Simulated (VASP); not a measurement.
# HfN: phonons from a supercell

Wanted: whether HfN is dynamically stable, and its vibrational spectrum. The start is a cell from a database of measured crystal structures.

Calculated with VASP 6.6.1; PBEsol; plane waves and PAW (Hf_pv, N).

The database entry behind the starting cell differs from later determinations by our own check (about 0.3 % short), so it need not match the best structure at ambient conditions.

## (1) The starting structure

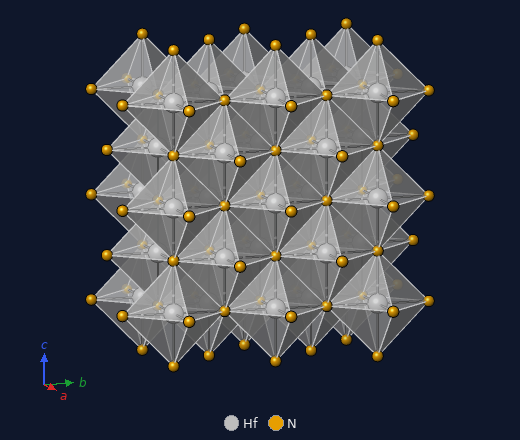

The cell as given, slightly off an axis (hafnium light grey, nitrogen orange). 1×2×2 cells are drawn. This picture shows the conventional cell, with its axes. Some periodic images of atoms are drawn too.

As a file:

```xyz
2
Lattice="0.0000 2.2560 2.2560 2.2560 0.0000 2.2560 2.2560 2.2560 0.0000" Properties=species:S:1:pos:R:3 pbc="T T T"
Hf    0.0000    0.0000    0.0000
N     2.2560    2.2560    2.2560
```

## (2) Relax the host

The later steps need the crystal at this functional's own lattice; a raised cutoff keeps the stress reliable while the cell changes.

Input file INCAR:

```
SYSTEM = HfN
PREC = Accurate
ENCUT = 520
EDIFF = 1E-06
NELM = 120
ISMEAR = 0
SIGMA = 0.05
LREAL = .FALSE.
ALGO = Normal
GGA = PS
NBANDS = 13
LORBIT = 11
LWAVE = .FALSE.
LCHARG = .FALSE.
KPAR = 4
IBRION = 2
NSW = 40
ISIF = 3
EDIFFG = -0.02
POTIM = 0.4
```

Input file POSCAR:

```
HfN
1.0
    0.0000000000      2.2560000000      2.2560000000
    2.2560000000      0.0000000000      2.2560000000
    2.2560000000      2.2560000000      0.0000000000
Hf N
1 1
Direct
    0.0000000000      0.0000000000      0.0000000000
    0.5000000000      0.5000000000      0.5000000000
```

Input file KPOINTS:

```
Automatic mesh
0
Gamma
7 7 7
0 0 0
```

The projector-augmented-wave data sets are Hf_pv and N (PBE family, release 64).

Launch:

```bash
> mpirun -np 4 vasp_std
```

The program printed:

```text
[banner, memory and clock lines left out]
running    4 mpi-ranks, on    1 nodes
 distrk:  each k-point on    1 cores,    4 groups
 distr:  one band on    1 cores,    1 groups

 POSCAR found type information on POSCAR HfN
 POSCAR found :  2 types and       2 ions
|                                                                             |
|               ----> ADVICE to this user running VASP <----                  |
|                                                                             |
|     You enforced a specific xc type in the INCAR file but a different       |
|     [... a line on the potential file left out ...]
|     I HOPE YOU KNOW WHAT YOU ARE DOING!                                     |
|                                                                             |

 LDA part: xc-table for (Slater+PW92), standard interpolation
 POSCAR, INCAR and KPOINTS ok, starting setup
 FFT: planning ... GRIDC
 FFT: planning ... GRID_SOFT
 FFT: planning ... GRID
 WAVECAR not read
 entering main loop
       N       E                     dE             d eps       ncg     rms          rms(c)
DAV:   1     0.356894193473E+02    0.35689E+02   -0.80364E+03   520   0.109E+03
DAV:   2    -0.236421521796E+02   -0.59332E+02   -0.55714E+02   691   0.244E+02
DAV:   3    -0.256820840547E+02   -0.20399E+01   -0.20301E+01   600   0.368E+01
DAV:   4    -0.256918559771E+02   -0.97719E-02   -0.97487E-02   575   0.290E+00
DAV:   5    -0.256919323421E+02   -0.76365E-04   -0.76360E-04   598   0.217E-01    0.506E+01
DAV:   6    -0.230837050197E+02    0.26082E+01   -0.85153E+00   595   0.225E+01    0.421E+01
DAV:   7    -0.229997947520E+02    0.83910E-01   -0.50475E-01   535   0.627E+00    0.260E+01
DAV:   8    -0.229762420772E+02    0.23553E-01   -0.11257E-01   615   0.291E+00    0.561E+00
DAV:   9    -0.229698724808E+02    0.63696E-02   -0.23816E-02   600   0.117E+00    0.195E+00
DAV:  10    -0.229695889191E+02    0.28356E-03   -0.22833E-03   626   0.430E-01    0.472E-01
DAV:  11    -0.229695184383E+02    0.70481E-04   -0.18979E-04   595   0.134E-01    0.634E-02
DAV:  12    -0.229695180982E+02    0.34013E-06   -0.13610E-05   635   0.324E-02    0.704E-03
DAV:  13    -0.229695179121E+02    0.18608E-06   -0.19709E-07   280   0.464E-03
   1 F= -.22969518E+02 E0= -.22968416E+02  d E =-.229695E+02
 curvature:   0.00 expect dE= 0.000E+00 dE for cont linesearch  0.000E+00
 trial: gam= 0.00000 g(F)=  0.999E-61 g(S)=  0.179E-01 ort = 0.000E+00 (trialstep = 0.100E+01)
 search vector abs. value=  0.179E-01
 bond charge predicted
       N       E                     dE             d eps       ncg     rms          rms(c)
DAV:   1    -0.230203196711E+02   -0.50802E-01   -0.14232E+00   520   0.107E+01    0.419E+00
DAV:   2    -0.229788560811E+02    0.41464E-01   -0.63165E-02   570   0.219E+00    0.195E+00
DAV:   3    -0.229666845741E+02    0.12172E-01   -0.23473E-02   540   0.138E+00    0.127E+00
DAV:   4    -0.229660944068E+02    0.59017E-03   -0.21255E-03   650   0.394E-01    0.737E-01
DAV:   5    -0.229660583466E+02    0.36060E-04   -0.16033E-04   665   0.103E-01    0.217E-02
DAV:   6    -0.229660578875E+02    0.45908E-06   -0.79500E-06   540   0.274E-02
   2 F= -.22966058E+02 E0= -.22965046E+02  d E =0.346002E-02
 trial-energy change:    0.003460  1 .order    0.003702   -0.017938    0.025343
 step:   0.4227(harm=  0.4145)  dis= 0.00000  next Energy=   -22.973327 (dE=-0.381E-02)
 bond charge predicted
       N       E                     dE             d eps       ncg     rms          rms(c)
DAV:   1    -0.229913957506E+02   -0.25337E-01   -0.47230E-01   520   0.615E+00    0.242E+00
DAV:   2    -0.229776397460E+02    0.13756E-01   -0.21475E-02   570   0.127E+00    0.114E+00
DAV:   3    -0.229735833407E+02    0.40564E-02   -0.78677E-03   540   0.791E-01    0.744E-01
DAV:   4    -0.229733742380E+02    0.20910E-03   -0.78246E-04   655   0.236E-01    0.423E-01
DAV:   5    -0.229733509844E+02    0.23254E-04   -0.65289E-05   660   0.671E-02    0.149E-02
DAV:   6    -0.229733505403E+02    0.44406E-06   -0.38162E-06   535   0.189E-02
   3 F= -.22973351E+02 E0= -.22972285E+02  d E =-.383263E-02
 curvature:  -0.21 expect dE=-0.265E-07 dE for cont linesearch -0.265E-07
 trial: gam=-0.00267 g(F)=  0.384E-60 g(S)=  0.128E-06 ort = 0.479E-04 (trialstep = 0.885E+00)
 search vector abs. value=  0.101E-09
 reached required accuracy - stopping structural energy minimisation
```

Run time: 4.8 s. Hardware: 4 MPI ranks of AMD EPYC 7R43, shared host; peak memory 0.45 GiB.

The logs omit lines about the potential files and the build; timing stands in the text.

Parts of OUTCAR (step 2):

```text
ion  position               nearest neighbor table
   1  0.000  0.000  0.000-   2 2.26   2 2.26   2 2.26   2 2.26   2 2.26   2 2.26
   2  0.500  0.500  0.500-   1 2.26   1 2.26   1 2.26   1 2.26   1 2.26   1 2.26

  LATTYP: Found a face centered cubic cell.
 ALAT       =     4.5120000000

 Subroutine GETGRP returns: Found 48 space group operations
 (whereof 48 operations were pure point group operations)

The static configuration has the point symmetry O_h .

 Found     20 irreducible k-points:

   k-points           NKPTS =     20   k-points in BZ     NKDIM =     20   number of bands    NBANDS=     13

   dimension x,y,z NGX =    24 NGY =   24 NGZ =   24
   dimension x,y,z NGXF=    48 NGYF=   48 NGZF=   48

   ENCUT  =  520.0 eV  38.22 Ry    6.18 a.u.   5.93  5.93  5.93*2*pi/ulx,y,z

   NELECT =      15.0000    total number of electrons

 k-points in reciprocal lattice and weights: Automatic mesh
   0.00000000  0.00000000  0.00000000       0.003
   0.14285714  0.00000000  0.00000000       0.023
   0.28571429  0.00000000  0.00000000       0.023
   0.42857143  0.00000000  0.00000000       0.023
   0.14285714  0.14285714  0.00000000       0.017
   0.28571429  0.14285714  0.00000000       0.070
   0.42857143  0.14285714  0.00000000       0.070
  -0.42857143  0.14285714  0.00000000       0.070
  -0.28571429  0.14285714  0.00000000       0.070
[...]
-0.42857143  0.42857143  0.14285714       0.070
  -0.28571429  0.42857143  0.14285714       0.070

 average (electrostatic) potential at core
       1 -34.2147       2 -61.5508

 E-fermi :   8.6224

 k-point     1 :       0.0000    0.0000    0.0000
  band No.  band energies     occupation
    ...
      6       5.3394      2.00000
      7       5.3394      2.00000
      8       7.9789      2.00000
      9       7.9789      2.00000
     10       7.9789      2.00000
     11      10.3340      0.00000
     12      10.3484      0.00000
     13      10.3484      0.00000

 k-point     2 :       0.1429    0.0000    0.0000
  band No.  band energies     occupation
    ...
      6       4.3442      2.00000
      7       4.3442      2.00000
      8       8.3674      2.00000
      9       8.6208      1.03623
     10       8.6208      1.03623
     11      11.6233      0.00000
     12      11.7802      0.00000
     13      11.7802      0.00000

 k-point     3 :       0.2857    0.0000    0.0000
  band No.  band energies     occupation
    ...
      3     -22.6788      2.00000
      4      -7.5810      2.00000
      5       1.2835      2.00000
      6       2.9698      2.00000
      7       2.9698      2.00000
      8       9.2284      0.00000
      9      10.1552      0.00000
     10      10.1552      0.00000
     11      13.5864      0.00000
     12      14.5181      0.00000
    ...

  Total       -0.0014875     -0.0014875     -0.0014875      0.0000000     -0.0000000      0.0000000
  in kB       -0.1052109     -0.1052109     -0.1052109      0.0000000     -0.0000000      0.0000000
  external PRESSURE =      -0.1052109 kB  Pullay stress =       0.0000000 kB

  energy-cutoff  :      520.00
  volume of cell :       22.65
      direct lattice vectors                 reciprocal lattice vectors
     0.000000000  2.245757825  2.245757825    -0.222641994  0.222641994  0.222641994
     2.245757825  0.000000000  2.245757825     0.222641994 -0.222641994  0.222641994
     2.245757825  2.245757825  0.000000000     0.222641994  0.222641994 -0.222641994

 POSITION                                       TOTAL-FORCE (eV/Angst)
 -----------------------------------------------------------------------------------
      0.00000      0.00000      0.00000        -0.000000     -0.000000      0.000000
      2.24576      2.24576      2.24576         0.000000      0.000000     -0.000000
 -----------------------------------------------------------------------------------
    total drift:                                0.000000     -0.000000     -0.000000

  FREE ENERGIE OF THE ION-ELECTRON SYSTEM (eV)
  ---------------------------------------------------
  free  energy   TOTEN  =       -22.9733505403 eV

  energy  without entropy=      -22.9712187298  energy(sigma->0) =      -22.97228464

 reached required accuracy - stopping structural energy minimisation

 total charge
# of ion       s       p       d       tot
------------------------------------------
    1        0.298   6.602   1.808   8.707
    2        1.229   2.506   0.000   3.734
--------------------------------------------------
tot          1.526   9.107   1.808  12.442

[... 3 further parts left out ...]
```

CONTCAR:

```
HfN
   1.00000000000000
     0.0000000000000000    2.2457578253782859    2.2457578253782859
     2.2457578253782859    0.0000000000000000    2.2457578253782859
     2.2457578253782859    2.2457578253782859    0.0000000000000000
  Hf              N
     1     1
Direct
     0.0000000000000000    0.0000000000000000    0.0000000000000000
     0.5000000000000000    0.5000000000000000    0.5000000000000000
```

This run has no spin polarisation. Its electron count is odd, so without a moment it is a metal by construction. The k-mesh is coarse for a metal. Harder data sets than Hf_pv exist (the GW ones), and pressures, volumes and forces can shift noticeably with them. The PAW data sets were made with PBE, which is usual practice but a small mismatch for other functionals. The run keeps the 48 symmetry operations of its start, so it cannot find a distortion of lower symmetry.

Relaxation path:

```tsv
step	energy less that of the first step (eV)	largest force (eV/Å)	pressure (GPa)	volume (Å³)
1	0.0000	0.0000	-3.88	22.96
2	0.0035	0.0000	5.67	22.23
3	-0.0038	0.0000	-0.01	22.65
```

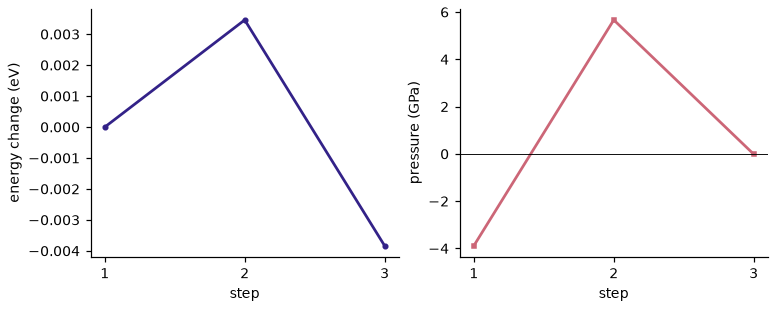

Energy and pressure along the relaxation.

```tsv
conventional cell, symmetrised	before	after	change
a (Å)	4.512	4.492	-0.5 %
b (Å)	4.512	4.492	-0.5 %
c (Å)	4.512	4.492	-0.5 %
volume (Å³/atom)	11.48	11.33	-1.4 %
```

Final coordinates:

```cif
data_structure
_symmetry_space_group_name_H-M 'P 1'
_symmetry_Int_Tables_number 1
_cell_length_a 3.1760
_cell_length_b 3.1760
_cell_length_c 3.1760
_cell_angle_alpha 60.000
_cell_angle_beta 60.000
_cell_angle_gamma 60.000
_cell_volume 22.65
loop_
_atom_site_label
_atom_site_type_symbol
_atom_site_fract_x
_atom_site_fract_y
_atom_site_fract_z
_atom_site_occupancy
Hf1 Hf 0.00000 0.00000 0.00000 1
N2 N 0.50000 0.50000 0.50000 1
```

Numbers from this step:

```
electronic cycles       : 25
electrons               : 15
free energy (TOTEN)     : -22.97 eV
energy at zero smearing : -22.97 eV
Fermi energy            : 8.622 eV
pressure                : -0.01052 GPa
metallic                : yes
```

The run ended after 3 ionic steps, 0.004 eV below its first step, once forces and stress met EDIFFG = -0.02.

## (3) Tight relaxation

Force constants are second derivatives, so residual forces and stress must first be far smaller than in an ordinary relaxation. Mesh or cutoff differ from the step before, as the input shows, which can move the cell too.

Input file INCAR:

```
SYSTEM = HfN
PREC = Accurate
ENCUT = 480
EDIFF = 1E-08
NELM = 120
ISMEAR = 1
SIGMA = 0.2
LREAL = .FALSE.
ALGO = Fast
GGA = PS
NBANDS = 13
LORBIT = 11
LWAVE = .FALSE.
LCHARG = .FALSE.
KPAR = 4
IBRION = 1
NSW = 30
ISIF = 3
EDIFFG = -0.002
POTIM = 0.4
```

Input file POSCAR:

```
HfN
1.0
    0.0000000000      2.2457578254      2.2457578254
    2.2457578254      0.0000000000      2.2457578254
    2.2457578254      2.2457578254      0.0000000000
Hf N
1 1
Direct
    0.0000000000      0.0000000000      0.0000000000
    0.5000000000      0.5000000000      0.5000000000
```

Input file KPOINTS:

```
Automatic mesh
0
Gamma
13 13 13
0 0 0
```

Launch:

```bash
> mpirun -np 4 vasp_std
```

The program printed:

```text
[banner, memory and clock lines left out]
running    4 mpi-ranks, on    1 nodes
 distrk:  each k-point on    1 cores,    4 groups
 distr:  one band on    1 cores,    1 groups

 POSCAR found type information on POSCAR HfN
 POSCAR found :  2 types and       2 ions
 [... a notice as in an earlier step ...]

 LDA part: xc-table for (Slater+PW92), standard interpolation
 POSCAR, INCAR and KPOINTS ok, starting setup
 FFT: planning ... GRIDC
 FFT: planning ... GRID_SOFT
 FFT: planning ... GRID
 WAVECAR not read
 entering main loop
       N       E                     dE             d eps       ncg     rms          rms(c)
DAV:   1     0.364891606396E+02    0.36489E+02   -0.76148E+03  2192   0.103E+03
DAV:   2    -0.236860855229E+02   -0.60175E+02   -0.56547E+02  2932   0.235E+02
DAV:   3    -0.257135493953E+02   -0.20275E+01   -0.20173E+01  2549   0.358E+01
DAV:   4    -0.257221615222E+02   -0.86121E-02   -0.86107E-02  2477   0.275E+00
DAV:   5    -0.257222251044E+02   -0.63582E-04   -0.63582E-04  2548   0.197E-01    0.520E+01
RMM:   6    -0.230982643674E+02    0.26240E+01   -0.48311E+00  2184   0.128E+01    0.403E+01
RMM:   7    -0.230129111498E+02    0.85353E-01   -0.38089E-01  2184   0.559E+00    0.239E+01
RMM:   8    -0.229982759934E+02    0.14635E-01   -0.12579E-01  2184   0.263E+00    0.336E+00
RMM:   9    -0.229942285343E+02    0.40475E-02   -0.35008E-02  2187   0.139E+00    0.315E+00
RMM:  10    -0.229930459378E+02    0.11826E-02   -0.28617E-03  2194   0.500E-01    0.298E-01
RMM:  11    -0.229930635983E+02   -0.17660E-04   -0.36508E-04  2206   0.108E-01    0.135E-01
RMM:  12    -0.229930693538E+02   -0.57555E-05   -0.28693E-05  2201   0.404E-02    0.157E-01
RMM:  13    -0.229930668041E+02    0.25497E-05   -0.14502E-05  2194   0.240E-02    0.162E-02
RMM:  14    -0.229930669406E+02   -0.13654E-06   -0.21012E-06  2223   0.993E-03    0.125E-02
RMM:  15    -0.229930670189E+02   -0.78258E-07   -0.48646E-07  2129   0.372E-03    0.115E-02
RMM:  16    -0.229930670643E+02   -0.45367E-07   -0.89280E-08  1718   0.146E-03    0.702E-03
RMM:  17    -0.229930671430E+02   -0.78725E-07   -0.33202E-08  1617   0.889E-04    0.120E-03
RMM:  18    -0.229930671349E+02    0.81418E-08   -0.56746E-09  1475   0.370E-04
   1 F= -.22993067E+02 E0= -.22992932E+02  d E =-.229931E+02
 BRION: g(F)=  0.444E-60 g(S)=  0.278E-03
 bond charge predicted
       N       E                     dE             d eps       ncg     rms          rms(c)
DAV:   1    -0.229938378402E+02   -0.77070E-03   -0.21796E-02  2569   0.132E+00    0.514E-01
RMM:   2    -0.229932013767E+02    0.63646E-03   -0.85044E-04  2184   0.243E-01    0.274E-01
RMM:   3    -0.229930109821E+02    0.19039E-03   -0.42809E-04  2184   0.165E-01    0.125E-01
RMM:   4    -0.229930108371E+02    0.14497E-06   -0.78882E-05  2184   0.742E-02    0.646E-02
RMM:   5    -0.229930113613E+02   -0.52421E-06   -0.52438E-06  2184   0.218E-02    0.517E-03
RMM:   6    -0.229930113445E+02    0.16794E-07   -0.62655E-07  2200   0.725E-03    0.286E-03
RMM:   7    -0.229930113498E+02   -0.52778E-08   -0.95336E-08  2038   0.245E-03
   2 F= -.22993011E+02 E0= -.22992881E+02  d E =0.557850E-04
 BRION: g(F)=  0.579E-60 g(S)=  0.570E-03 retain N=  1 mean eig= 0.41
 eig:   0.412
 bond charge predicted
       N       E                     dE             d eps       ncg     rms          rms(c)
DAV:   1    -0.229934174882E+02   -0.40614E-03   -0.75264E-03  2339   0.775E-01    0.306E-01
RMM:   2    -0.229931946684E+02    0.22282E-03   -0.29720E-04  2184   0.144E-01    0.163E-01
RMM:   3    -0.229931277668E+02    0.66902E-04   -0.14693E-04  2184   0.966E-02    0.747E-02
RMM:   4    -0.229931268944E+02    0.87234E-06   -0.27998E-05  2184   0.440E-02    0.383E-02
RMM:   5    -0.229931258890E+02    0.10055E-05   -0.18835E-06  2184   0.130E-02    0.339E-03
RMM:   6    -0.229931259517E+02   -0.62729E-07   -0.21918E-07  2162   0.427E-03    0.172E-03
RMM:   7    -0.229931259586E+02   -0.69053E-08   -0.34216E-08  1771   0.144E-03
   3 F= -.22993126E+02 E0= -.22992992E+02  d E =-.114609E-03
 BRION: g(F)=  0.931E-61 g(S)=  0.216E-07 retain N=  1 mean eig= 0.41
 eig:   0.409
 reached required accuracy - stopping structural energy minimisation
```

Run time: 15 s. Hardware: 4 MPI ranks; peak memory 0.49 GiB.

Parts of OUTCAR (step 3):

```text
  LATTYP: Found a face centered cubic cell.
 ALAT       =     4.4915156508

The static configuration has the point symmetry O_h .

 Found     84 irreducible k-points:

   k-points           NKPTS =     84   k-points in BZ     NKDIM =     84   number of bands    NBANDS=     13

   ENCUT  =  480.0 eV  35.28 Ry    5.94 a.u.   5.67  5.67  5.67*2*pi/ulx,y,z

   NELECT =      15.0000    total number of electrons

 E-fermi :   8.4194

 k-point     1 :       0.0000    0.0000    0.0000
  band No.  band energies     occupation
    ...
      6       5.3667      2.00000
      7       5.3667      2.00000
      8       7.9884      2.00940
      9       7.9884      2.00940
     10       7.9884      2.00940
     11      10.3626     -0.00000
     12      10.3626     -0.00000
     13      10.3706     -0.00000

 k-point     2 :       0.0769    0.0000    0.0000
  band No.  band energies     occupation
    ...
      6       5.0065      2.00000
      7       5.0065      2.00000
      8       8.1555      2.06851
      9       8.1955      2.06699
     10       8.1955      2.06699
     11      10.8024     -0.00000
     12      10.8343     -0.00000
     13      10.8343     -0.00000

  Total       -0.0006109     -0.0006109     -0.0006109     -0.0000000      0.0000000      0.0000000
  in kB       -0.0432775     -0.0432775     -0.0432775     -0.0000000      0.0000000      0.0000000
  external PRESSURE =      -0.0432775 kB  Pullay stress =       0.0000000 kB

  energy-cutoff  :      480.00
  volume of cell :       22.62
      direct lattice vectors                 reciprocal lattice vectors
    -0.000000000  2.244520986  2.244520986    -0.222764680  0.222764680  0.222764680
     2.244520986  0.000000000  2.244520986     0.222764680 -0.222764680  0.222764680
     2.244520986  2.244520986  0.000000000     0.222764680  0.222764680 -0.222764680

 POSITION                                       TOTAL-FORCE (eV/Angst)
 -----------------------------------------------------------------------------------
      0.00000      0.00000      0.00000         0.000000     -0.000000     -0.000000
      2.24452      2.24452      2.24452        -0.000000      0.000000      0.000000
 -----------------------------------------------------------------------------------
    total drift:                                0.000000     -0.000000     -0.000000

  FREE ENERGIE OF THE ION-ELECTRON SYSTEM (eV)
  ---------------------------------------------------
  free  energy   TOTEN  =       -22.9931259586 eV

  energy  without entropy=      -22.9927255540  energy(sigma->0) =      -22.99299249

 total charge
# of ion       s       p       d       tot
------------------------------------------
    1        0.298   6.604   1.808   8.710
    2        1.231   2.505   0.000   3.736
--------------------------------------------------
tot          1.528   9.109   1.808  12.446

[... 3 parts as in an earlier step ...]

[... 7 further parts left out ...]
```

CONTCAR:

```
HfN
   1.00000000000000
    -0.0000000000000000    2.2445209863592348    2.2445209863592348
     2.2445209863592348    0.0000000000000000    2.2445209863592348
     2.2445209863592348    2.2445209863592348    0.0000000000000000
  Hf              N
     1     1
Direct
    -0.0000000000000000    0.0000000000000000    0.0000000000000000
     0.5000000000000000    0.5000000000000000    0.5000000000000000
```

Little changed from the start: no atom moved by 0.005 Å and no cell edge by 0.1 %.

This step gave:

```
electronic cycles       : 32
free energy (TOTEN)     : -22.99 eV
energy at zero smearing : -22.99 eV
Fermi energy            : 8.419 eV
pressure                : -0.004328 GPa
```

The run ended after 3 ionic steps, 0.000 eV below its first step, once forces and stress met EDIFFG = -0.002.

(Continued in part 2 of 3.)

[Lines on the potential files, build, host, timing and source positions are cut from VASP's logs without a mark.]

[Logs are printed without paths, hosts, clocks, repeated set-up lines and the standing remarks that a program may print on its own settings, such as how far it seeks lower states.]

[Hosts, paths, dates, database ids (printed as entryN), source tags and the programs' standing remarks are cut or masked in the printed files.]

[Runs that stopped without an error message from VASP are left out.]
